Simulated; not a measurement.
**Geometry relaxation, with input and output: TiPd3 (part 1 of 2)**

- system: TiPd3 (Pm-3m, 4 atoms in the cell)
- method: DFT, r2SCAN, PAW with the program's default frozen-core files, scalar-relativistic, no spin polarisation

The structure derives from an entry of the Crystallography Open Database. It belongs to a series of runs on one base structure; here: cell and atoms relaxed, PAW files. Figures and captions count atoms from 1; the log counts them from 0 in places.

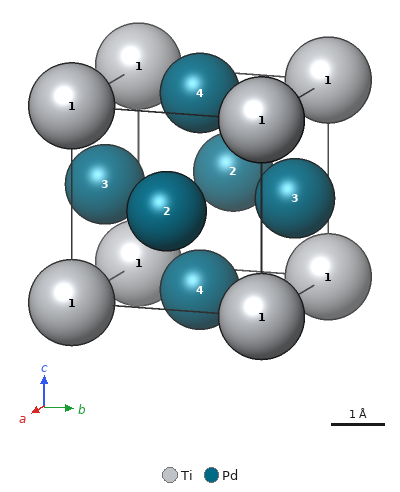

The input geometry (spheres-only view of the cell of the calculation, seen slightly off an axis; atoms are numbered from 1 in the order of the input).

### Results in brief

| quantity | value |
| --- | --- |
| outcome | converged |
| space group (tolerance 0.01 Å) | Pm-3m (221) |
| electrons treated | 66 |
| free energy | −23464.2394 eV |
| Fermi energy | 19.742 eV |
| pressure | 0.00 GPa |
| final volume | 59.01 Å³ |
| largest force (length of the vector) at the end | under 0.001 eV/Å |
| final cell | a = 3.893 Å, b = 3.893 Å, c = 3.893 Å, α = 90.00°, β = 90.00°, γ = 90.00° |
| hardware | 1 thread of Intel Xeon (Sapphire Rapids), 64 GiB of memory available, shared host |
| wall time | 75 s |
| peak memory | 0.59 GiB |

### Input
```yaml
crystal:
  lattice:
    - [3.82, 0.0, 0.0]
    - [0.0, 3.82, 0.0]
    - [0.0, 0.0, 3.82]
  atoms:
    - { symbol: Ti, position: [0.0, 0.0, 0.0] }
    - { symbol: Pd, position: [0.0, 0.5, 0.5] }
    - { symbol: Pd, position: [0.5, 0.0, 0.5] }
    - { symbol: Pd, position: [0.5, 0.5, 0.0] }
kpoints:
  mp_grid: { grid: [10, 10, 10] }
scf:
  occupations: { method: fermi_dirac, width: 0.05 }
hamiltonian:
  xc: r2scan
  pseudopotentials: { kind: paw }
output:
  forces: true
  stress: true
  write_density: true
  write_potential: true
  elf: true
  volumetric_format: npy
relax:
  f_tol: 0.005
  max_steps: 50
  cell: {}
```

Launched with:
```bash
dft run input.yaml --threads 1 --pin off --max-ram 3072MiB --backend cpu --events-out ev --progress --plain --runs-dir out
```

### What the program printed
```
Engine: dft, x86_64-unknown-linux-gnu
Pseudopotentials: kind: paw
Pseudopotential: Ti, paw, valence charge 12, recommended cutoff 500 eV (meta_gga), Ti.paw
Pseudopotential: Pd, paw, valence charge 18, recommended cutoff 500 eV (meta_gga), Pd.paw
Functional definition: r2SCAN
  parameter k0 = 0.174
  parameter k1 = 0.065
  parameter a1 = 4.9479
  exchange = r2scan_x(k0 = k0, k1 = k1, a1 = a1)
  correlation = r2scan_c
Crystal: 4 atoms, lattice volume = 55.743 Å³
Basis set: ecut = 500 eV, 1365 PW (Γ), exchange–correlation on 120×120×120 points (64 copies of the dense FFT grid, shifted against one another)
Bands: 40, of which v1, the nominal top of the filled ones, is band 33 counted from 1 (32 counted from 0)
Symmetry: 48 space group operations
Space group: Pm-3m (ITA 221), of the structure as read, at distance tolerance 3.8e-5 Å
k-points: 56 of 1000
Non-local potential: Ti, projectors of the file, l = 0: 3, l = 1: 2, l = 2: 3, l = 3: 1
Non-local potential: Pd, projectors of the file, l = 0: 2, l = 1: 2, l = 2: 2, l = 3: 1
PAW form: soft (Blöchl's): semilocal exchange-correlation on the pseudo side does not see the compensation charge
PAW frozen core: Ti, regenerated for the run's functional (the file was generated under x = pbe(κ = 0.804, μ = 0.2195149727645171), c = pbe(β = 0.06672455060314922))
PAW frozen core: Pd, regenerated for the run's functional (the file was generated under x = pbe(κ = 0.804, μ = 0.2195149727645171), c = pbe(β = 0.06672455060314922))
PAW one-centre angular grid: Ti, 590 points (default); XC on 160 Gauss nodes
PAW one-centre angular grid: Pd, 590 points (default); XC on 160 Gauss nodes
Initial density: superposition of atomic densities (neutral atoms: chi_scale 0, normalization atom), corrected by the library's trained network
Initial wavefunctions: pseudopotential atomic-orbital guess
Functional: x = r2scan, c = r2scan; τ floored in thin density (d = 2e-4 eV/Å³)
SCF iter   1: F=—  HF=-23464.149742 eV  |F-HF|=—  |Δ(HF+E_count)|=         —  Δρ=3.06e-2  dr2=8.17e-1  dr2_τ=6.22e-2  ethr=1.77e-3  ⟨swp⟩=6.0  Hψ=7966  notcnv=0
preconditioner: auto → Kerker (q_TF=auto, 2.806 Å⁻¹)  [metal: Δε(μ)=0.061 eV  Ē_g=6.330 eV  σ=0.050 eV  W_gap=0.28  n_scr=18 (ndim 8)  ℏωp=29.0 eV  f_vac=0.000  D(μ)=1.18/eV (n_scr^D=6)]
SCF iter   2: F=—  HF=-23464.117171 eV  |F-HF|=—  |Δ(HF+E_count)|=   3.26e-2  Δρ=1.52e-2  dr2=1.02e-1  dr2_τ=2.99e-2  ethr=1.24e-3  ⟨swp⟩=2.0  Hψ=3015  notcnv=0  defer=4
SCF iter   3: F=—  HF=-23464.114175 eV  |F-HF|=—  |Δ(HF+E_count)|=   3.00e-3  Δρ=5.77e-3  dr2=1.08e-2  dr2_τ=4.01e-4  ethr=1.54e-4  ⟨swp⟩=3.0  Hψ=3765  notcnv=0  defer=4
SCF iter   4: F=—  HF=-23464.114574 eV  |F-HF|=—  |Δ(HF+E_count)|=   3.99e-4  Δρ=1.89e-3  dr2=2.09e-3  dr2_τ=1.73e-4  ethr=1.64e-5  ⟨swp⟩=2.9  Hψ=3838  notcnv=0  defer=4
SCF iter   5: F=—  HF=-23464.114499 eV  |F-HF|=—  |Δ(HF+E_count)|=   7.55e-5  Δρ=3.67e-4  dr2=9.74e-5  dr2_τ=6.40e-6  ethr=3.16e-6  ⟨swp⟩=2.0  Hψ=2445  notcnv=0  defer=4
SCF iter   6: F=—  HF=-23464.114528 eV  |F-HF|=—  |Δ(HF+E_count)|=   2.90e-5  Δρ=2.19e-4  dr2=5.14e-5  dr2_τ=9.97e-7  ethr=1.48e-7  ⟨swp⟩=2.3  Hψ=2790  notcnv=0  defer=4
SCF iter   7: F=—  HF=-23464.114532 eV  |F-HF|=—  |Δ(HF+E_count)|=   3.86e-6  Δρ=1.03e-4  dr2=1.01e-5  dr2_τ=1.88e-7  ethr=7.79e-8  ⟨swp⟩=1.1  Hψ=2241  notcnv=0  defer=4
SCF iter   8: F=—  HF=-23464.114532 eV  |F-HF|=—  |Δ(HF+E_count)|=   3.31e-7  Δρ=1.73e-5  dr2=2.10e-7  dr2_τ=1.48e-8  ethr=1.54e-8  ⟨swp⟩=2.0  Hψ=2710  notcnv=0  defer=4
SCF iter   9: F=-23464.114532 eV  HF=-23464.114532 eV  |F-HF|=9.31e-10  |Δ(HF+E_count)|=   2.37e-8  Δρ=2.50e-6  dr2=3.22e-9  dr2_τ=8.66e-11  ethr=1.52e-10  ⟨swp⟩=7.4  Hψ=12099  notcnv=0
SCF 1 converged in 9 iterations: F = -23464.114532 eV  dr2 = 3.22e-9
  greatest PAW one-centre occupation: 1.003 electrons in one spin orbital (limit 2), on the Pd atom at site 3 (counted from 0), in its partial waves of l = 0
relax step   1: F+E_penalty+E_count = -23464.11453214 eV  Δ(F+E_penalty+E_count) = +0.000e0 eV  max|allowed force component| = 6.804e-29 eV/Å  Δτ_max = 0.0000 Å  P = +12.986 GPa  Ω = 55.743 Å³  (9 SCF iters, dr2 threshold 1.00e-7 eV, accepted)
Crystal: 4 atoms, lattice volume = 61.251 Å³
Basis set: ecut = 500 eV, 1551 PW (Γ), exchange–correlation on 120×120×120 points (64 copies of the dense FFT grid, shifted against one another)
Initial density: handed on by an earlier stage of this run
Initial wavefunctions: those handed on with the density
iter 1 solved again at ethr=2.35e-3 eV; its pass at ethr=3.10e-3 eV (dr2=1.55e0 eV) is discarded
SCF iter   1: F=—  HF=-23463.425741 eV  |F-HF|=—  |Δ(HF+E_count)|=         —  Δρ=3.78e-2  dr2=1.56e0  dr2_τ=6.52e-1  ethr=2.35e-3  ⟨swp⟩=1.0  Hψ=9688  notcnv=0
preconditioner: auto → Kerker (q_TF=auto, 2.762 Å⁻¹)  [metal: Δε(μ)=0.015 eV  Ē_g=5.648 eV  σ=0.050 eV  W_gap=0.08  n_scr=26 (ndim 8)  ℏωp=27.7 eV  f_vac=0.000  D(μ)=1.67/eV (n_scr^D=6)]
SCF iter   2: F=—  HF=-23464.207942 eV  |F-HF|=—  |Δ(HF+E_count)|=   7.82e-1  Δρ=2.59e-2  dr2=4.26e-1  dr2_τ=8.45e-2  ethr=2.35e-3  ⟨swp⟩=2.3  Hψ=3571  notcnv=0
SCF iter   3: F=—  HF=-23464.182798 eV  |F-HF|=—  |Δ(HF+E_count)|=   2.51e-2  Δρ=6.59e-3  dr2=3.08e-2  dr2_τ=1.30e-3  ethr=6.46e-4  ⟨swp⟩=2.0  Hψ=2988  notcnv=0  defer=1
SCF iter   4: F=—  HF=-23464.180915 eV  |F-HF|=—  |Δ(HF+E_count)|=   1.88e-3  Δρ=2.67e-3  dr2=6.28e-3  dr2_τ=6.08e-4  ethr=4.67e-5  ⟨swp⟩=2.1  Hψ=3510  notcnv=0  defer=1
SCF iter   5: F=—  HF=-23464.181748 eV  |F-HF|=—  |Δ(HF+E_count)|=   8.33e-4  Δρ=2.23e-3  dr2=2.83e-3  dr2_τ=1.35e-4  ethr=9.52e-6  ⟨swp⟩=2.1  Hψ=3627  notcnv=0  defer=1
SCF iter   6: F=—  HF=-23464.181210 eV  |F-HF|=—  |Δ(HF+E_count)|=   5.38e-4  Δρ=5.34e-4  dr2=1.88e-4  dr2_τ=7.90e-6  ethr=4.29e-6  ⟨swp⟩=2.0  Hψ=3645  notcnv=0  defer=1
SCF iter   7: F=—  HF=-23464.181205 eV  |F-HF|=—  |Δ(HF+E_count)|=   5.00e-6  Δρ=1.01e-4  dr2=8.00e-6  dr2_τ=2.32e-7  ethr=2.85e-7  ⟨swp⟩=2.0  Hψ=3507  notcnv=0  defer=1
SCF iter   8: F=—  HF=-23464.181209 eV  |F-HF|=—  |Δ(HF+E_count)|=   3.74e-6  Δρ=5.77e-5  dr2=2.51e-6  dr2_τ=9.48e-8  ethr=1.21e-8  ⟨swp⟩=2.0  Hψ=3271  notcnv=0  defer=1
SCF iter   9: F=-23464.181208 eV  HF=-23464.181209 eV  |F-HF|=2.04e-7  |Δ(HF+E_count)|=   7.33e-8  Δρ=2.30e-5  dr2=3.10e-7  dr2_τ=9.18e-9  ethr=6.06e-10  ⟨swp⟩=6.8  Hψ=13752  notcnv=0
SCF 2 converged in 9 iterations: F = -23464.181208 eV  dr2 = 3.10e-7
relax step   2: F+E_penalty+E_count = -23464.18120847 eV  Δ(F+E_penalty+E_count) = -6.668e-2 eV  max|allowed force component| = 1.471e-29 eV/Å  Δτ_max = 0.0000 Å  P = -6.796 GPa  Ω = 61.251 Å³  energy of the carried Pulay correction = -7.852e-3 eV  (9 SCF iters, dr2 threshold 4.00e-7 eV, accepted)
Crystal: 4 atoms, lattice volume = 59.240 Å³
Basis set: ecut = 500 eV, 1503 PW (Γ), exchange–correlation on 120×120×120 points (64 copies of the dense FFT grid, shifted against one another)
iter 1 solved again at ethr=2.96e-4 eV; its pass at ethr=3.10e-3 eV (dr2=1.96e-1 eV) is discarded
SCF iter   1: F=—  HF=-23464.130658 eV  |F-HF|=—  |Δ(HF+E_count)|=         —  Δρ=1.35e-2  dr2=1.96e-1  dr2_τ=7.65e-2  ethr=2.96e-4  ⟨swp⟩=1.0  Hψ=9262  notcnv=0
preconditioner: auto → Kerker (q_TF=auto, 2.778 Å⁻¹)  [metal: Δε(μ)=0.056 eV  Ē_g=5.564 eV  σ=0.050 eV  W_gap=0.25  n_scr=18 (ndim 8)  ℏωp=28.1 eV  f_vac=0.000  D(μ)=1.42/eV (n_scr^D=6)]
SCF iter   2: F=—  HF=-23464.237059 eV  |F-HF|=—  |Δ(HF+E_count)|=   1.06e-1  Δρ=9.36e-3  dr2=5.83e-2  dr2_τ=1.06e-2  ethr=2.96e-4  ⟨swp⟩=2.3  Hψ=3564  notcnv=0
SCF iter   3: F=—  HF=-23464.233012 eV  |F-HF|=—  |Δ(HF+E_count)|=   4.05e-3  Δρ=2.06e-3  dr2=1.81e-3  dr2_τ=1.41e-4  ethr=8.84e-5  ⟨swp⟩=2.0  Hψ=2855  notcnv=0
SCF iter   4: F=—  HF=-23464.233219 eV  |F-HF|=—  |Δ(HF+E_count)|=   2.07e-4  Δρ=8.97e-4  dr2=9.10e-4  dr2_τ=4.53e-5  ethr=2.74e-6  ⟨swp⟩=2.2  Hψ=3843  notcnv=0
SCF iter   5: F=—  HF=-23464.233178 eV  |F-HF|=—  |Δ(HF+E_count)|=   4.13e-5  Δρ=5.54e-4  dr2=2.42e-4  dr2_τ=8.72e-6  ethr=1.38e-6  ⟨swp⟩=1.1  Hψ=2245  notcnv=0
SCF iter   6: F=—  HF=-23464.233155 eV  |F-HF|=—  |Δ(HF+E_count)|=   2.31e-5  Δρ=6.82e-5  dr2=3.28e-6  dr2_τ=1.56e-7  ethr=3.67e-7  ⟨swp⟩=2.0  Hψ=3065  notcnv=0
SCF iter   7: F=—  HF=-23464.233157 eV  |F-HF|=—  |Δ(HF+E_count)|=   2.26e-6  Δρ=5.32e-5  dr2=1.60e-6  dr2_τ=6.02e-8  ethr=6.06e-10  ⟨swp⟩=8.3  Hψ=14662  notcnv=0
SCF iter   8: F=—  HF=-23464.233157 eV  |F-HF|=—  |Δ(HF+E_count)|=   1.36e-7  Δρ=3.10e-5  dr2=7.61e-7  dr2_τ=2.78e-8  ethr=2.43e-9  ⟨swp⟩=2.0  Hψ=3116  notcnv=0  defer=1
SCF iter   9: F=-23464.233157 eV  HF=-23464.233157 eV  |F-HF|=8.67e-9  |Δ(HF+E_count)|=   6.12e-8  Δρ=5.17e-6  dr2=1.64e-8  dr2_τ=4.89e-10  ethr=6.06e-10  ⟨swp⟩=7.8  Hψ=12711  notcnv=0
SCF 3 converged in 9 iterations: F = -23464.233157 eV  dr2 = 1.64e-8
  greatest PAW one-centre occupation: 1.003 electrons in one spin orbital (limit 2), on the Pd atom at site 2 (counted from 0), in its partial waves of l = 0
relax step   3: F+E_penalty+E_count = -23464.23315736 eV  Δ(F+E_penalty+E_count) = -5.195e-2 eV  max|allowed force component| = 2.485e-29 eV/Å  Δτ_max = 0.0000 Å  P = -0.831 GPa  Ω = 59.240 Å³  energy of the carried Pulay correction = -5.072e-3 eV  (9 SCF iters, dr2 threshold 4.00e-7 eV, accepted)
Crystal: 4 atoms, lattice volume = 58.970 Å³
iter 1 solved again at ethr=5.50e-6 eV; its pass at ethr=3.10e-3 eV (dr2=3.63e-3 eV) is discarded
SCF iter   1: F=—  HF=-23464.232225 eV  |F-HF|=—  |Δ(HF+E_count)|=         —  Δρ=1.83e-3  dr2=3.60e-3  dr2_τ=1.47e-3  ethr=5.50e-6  ⟨swp⟩=1.0  Hψ=7394  notcnv=0
preconditioner: auto → Kerker (q_TF=auto, 2.780 Å⁻¹)  [metal: Δε(μ)=0.051 eV  Ē_g=5.658 eV  σ=0.050 eV  W_gap=0.24  n_scr=18 (ndim 8)  ℏωp=28.2 eV  f_vac=0.000  D(μ)=1.44/eV (n_scr^D=6)]
SCF iter   2: F=—  HF=-23464.234252 eV  |F-HF|=—  |Δ(HF+E_count)|=   2.03e-3  Δρ=1.25e-3  dr2=9.95e-4  dr2_τ=1.90e-4  ethr=5.45e-6  ⟨swp⟩=2.2  Hψ=3282  notcnv=0
SCF iter   3: F=—  HF=-23464.234182 eV  |F-HF|=—  |Δ(HF+E_count)|=   6.98e-5  Δρ=2.83e-4  dr2=3.91e-5  dr2_τ=2.53e-6  ethr=1.51e-6  ⟨swp⟩=1.1  Hψ=2265  notcnv=0
SCF iter   4: F=—  HF=-23464.234184 eV  |F-HF|=—  |Δ(HF+E_count)|=   2.24e-6  Δρ=1.15e-4  dr2=1.49e-5  dr2_τ=8.37e-7  ethr=5.92e-8  ⟨swp⟩=2.8  Hψ=4302  notcnv=0
SCF iter   5: F=—  HF=-23464.234184 eV  |F-HF|=—  |Δ(HF+E_count)|=   1.37e-7  Δρ=7.38e-5  dr2=3.89e-6  dr2_τ=1.37e-7  ethr=2.25e-8  ⟨swp⟩=1.4  Hψ=2384  notcnv=0
SCF iter   6: F=-23464.234184 eV  HF=-23464.234184 eV  |F-HF|=2.59e-8  |Δ(HF+E_count)|=   4.72e-7  Δρ=1.19e-5  dr2=1.26e-7  dr2_τ=6.38e-9  ethr=6.06e-10  ⟨swp⟩=6.5  Hψ=14109  notcnv=0
SCF 4 converged in 6 iterations: F = -23464.234184 eV  dr2 = 1.26e-7
relax step   4: F+E_penalty+E_count = -23464.23418378 eV  Δ(F+E_penalty+E_count) = -1.026e-3 eV  max|allowed force component| = 1.001e-28 eV/Å  Δτ_max = 0.0000 Å  P = +0.067 GPa  Ω = 58.970 Å³  energy of the carried Pulay correction = -4.692e-3 eV  (6 SCF iters, dr2 threshold 4.00e-7 eV, accepted)
Crystal: 4 atoms, lattice volume = 58.990 Å³
iter 1 solved again at ethr=2.76e-8 eV; its pass at ethr=3.10e-3 eV (dr2=1.82e-5 eV) is discarded
SCF iter   1: F=—  HF=-23464.234150 eV  |F-HF|=—  |Δ(HF+E_count)|=         —  Δρ=1.31e-4  dr2=1.82e-5  dr2_τ=8.33e-6  ethr=2.76e-8  ⟨swp⟩=1.0  Hψ=7013  notcnv=0
preconditioner: auto → Kerker (q_TF=auto, 2.780 Å⁻¹)  [metal: Δε(μ)=0.048 eV  Ē_g=5.667 eV  σ=0.050 eV  W_gap=0.23  n_scr=18 (ndim 8)  ℏωp=28.2 eV  f_vac=0.000  D(μ)=1.45/eV (n_scr^D=6)]
SCF iter   2: F=—  HF=-23464.234171 eV  |F-HF|=—  |Δ(HF+E_count)|=   2.12e-5  Δρ=9.17e-5  dr2=5.40e-6  dr2_τ=1.01e-6  ethr=2.75e-8  ⟨swp⟩=2.4  Hψ=3274  notcnv=0
SCF iter   3: F=—  HF=-23464.234160 eV  |F-HF|=—  |Δ(HF+E_count)|=   1.13e-5  Δρ=2.20e-5  dr2=1.65e-7  dr2_τ=1.67e-8  ethr=8.18e-9  ⟨swp⟩=1.1  Hψ=2248  notcnv=0
SCF iter   4: F=—  HF=-23464.234160 eV  |F-HF|=—  |Δ(HF+E_count)|=   2.78e-8  Δρ=7.83e-6  dr2=4.42e-8  dr2_τ=4.20e-9  ethr=2.51e-10  ⟨swp⟩=2.9  Hψ=4367  notcnv=0
SCF iter   5: F=—  HF=-23464.234160 eV  |F-HF|=—  |Δ(HF+E_count)|=   9.38e-9  Δρ=5.08e-6  dr2=1.60e-8  dr2_τ=5.79e-10  ethr=6.70e-11  ⟨swp⟩=2.2  Hψ=3112  notcnv=0
SCF iter   6: F=-23464.234160 eV  HF=-23464.234160 eV  |F-HF|=8.66e-10  |Δ(HF+E_count)|=   1.68e-9  Δρ=1.49e-6  dr2=1.45e-9  dr2_τ=6.34e-11  ethr=1.72e-11  ⟨swp⟩=6.5  Hψ=10962  notcnv=0
SCF 5 converged in 6 iterations: F = -23464.234160 eV  dr2 = 1.45e-9
relax step   5: F+E_penalty+E_count = -23464.23415958 eV  Δ(F+E_penalty+E_count) = +2.420e-5 eV  max|allowed force component| = 1.200e-29 eV/Å  Δτ_max = 0.0000 Å  P = -0.000 GPa  Ω = 58.990 Å³  energy of the carried Pulay correction = -4.721e-3 eV  (6 SCF iters, dr2 threshold 1.14e-8 eV, accepted)
Initial wavefunctions: pseudopotential atomic-orbital guess (no wavefunctions were taken with the density)
iter 1 solved again at ethr=3.17e-8 eV; its pass at ethr=3.10e-3 eV (dr2=2.09e-5 eV) is discarded
SCF iter   1: F=—  HF=-23464.239408 eV  |F-HF|=—  |Δ(HF+E_count)|=         —  Δρ=2.97e-4  dr2=6.71e-6  dr2_τ=4.43e-5  ethr=3.17e-8  ⟨swp⟩=3.4  Hψ=13337  notcnv=0
preconditioner: auto → Kerker (q_TF=auto, 2.780 Å⁻¹)  [metal: Δε(μ)=0.048 eV  Ē_g=5.666 eV  σ=0.050 eV  W_gap=0.23  n_scr=18 (ndim 8)  ℏωp=28.2 eV  f_vac=0.000  D(μ)=1.45/eV (n_scr^D=6)]
SCF iter   2: F=—  HF=-23464.239435 eV  |F-HF|=—  |Δ(HF+E_count)|=   2.69e-5  Δρ=1.61e-4  dr2=3.15e-6  dr2_τ=2.33e-6  ethr=1.02e-8  ⟨swp⟩=2.9  Hψ=3922  notcnv=0
SCF iter   3: F=—  HF=-23464.239445 eV  |F-HF|=—  |Δ(HF+E_count)|=   1.01e-5  Δρ=6.89e-5  dr2=3.44e-6  dr2_τ=4.05e-7  ethr=4.77e-9  ⟨swp⟩=2.0  Hψ=3206  notcnv=0
SCF iter   4: F=—  HF=-23464.239445 eV  |F-HF|=—  |Δ(HF+E_count)|=   3.10e-8  Δρ=1.32e-5  dr2=4.26e-8  dr2_τ=2.33e-8  ethr=4.77e-9  ⟨swp⟩=1.2  Hψ=2256  notcnv=0
SCF iter   5: F=—  HF=-23464.239445 eV  |F-HF|=—  |Δ(HF+E_count)|=   4.94e-8  Δρ=3.79e-6  dr2=1.95e-9  dr2_τ=7.51e-10  ethr=6.46e-11  ⟨swp⟩=2.0  Hψ=3153  notcnv=0
SCF iter   6: F=—  HF=-23464.239445 eV  |F-HF|=—  |Δ(HF+E_count)|=   6.85e-9  Δρ=6.79e-7  dr2=2.48e-10  dr2_τ=6.09e-12  ethr=2.96e-12  ⟨swp⟩=2.2  Hψ=3990  notcnv=0
SCF iter   7: F=—  HF=-23464.239445 eV  |F-HF|=—  |Δ(HF+E_count)|=  2.04e-10  Δρ=4.45e-7  dr2=8.82e-11  dr2_τ=8.03e-12  ethr=1.00e-12  ⟨swp⟩=6.0  Hψ=10048  notcnv=0
SCF iter   8: F=-23464.239445 eV  HF=-23464.239445 eV  |F-HF|=7.28e-12  |Δ(HF+E_count)|=  2.18e-11  Δρ=1.01e-7  dr2=5.79e-12  dr2_τ=2.25e-13  ethr=1.00e-12  ⟨swp⟩=5.0  Hψ=9012  notcnv=0
SCF 6 converged in 8 iterations: F = -23464.239445 eV  dr2 = 5.79e-12
relax step   6: F+E_penalty+E_count = -23464.23944486 eV  Δ(F+E_penalty+E_count) = -5.285e-3 eV  max|allowed force component| = 1.515e-29 eV/Å  Δτ_max = 0.0000 Å  P = +0.052 GPa  Ω = 58.990 Å³  stress off target by 5.24e-2 GPa  SCF on the basis re-selected at this cell (its energy is not comparable with the rows above)  (8 SCF iters)
basis re-selected at this cell: Δ(F+E_penalty+E_count) = -5.285e-3 eV, ΔP = +0.053 GPa vs the last step (what re-selecting the basis moved, of the pressure what is left beyond the Pulay correction that the steps carried, after the strain that the cell walked since its last selection, with what the two solves' SCF thresholds leave and, on support functions, any second-order correction that the steps lacked; it is no measure of the basis error at this ecutwfc). This SCF's stress stands 5.24e-2 GPa from its target on what of the cell is left free (relax.cell.stress_tol is 5.00e-2 GPa) and its largest allowed force component is 1.52e-29 eV/Å (relax.f_tol is 5.00e-3 eV/Å): not within both, so this SCF does not close the relaxation
Crystal: 4 atoms, lattice volume = 59.006 Å³
iter 1 solved again at ethr=1.82e-8 eV; its pass at ethr=3.10e-3 eV (dr2=1.20e-5 eV) is discarded
```
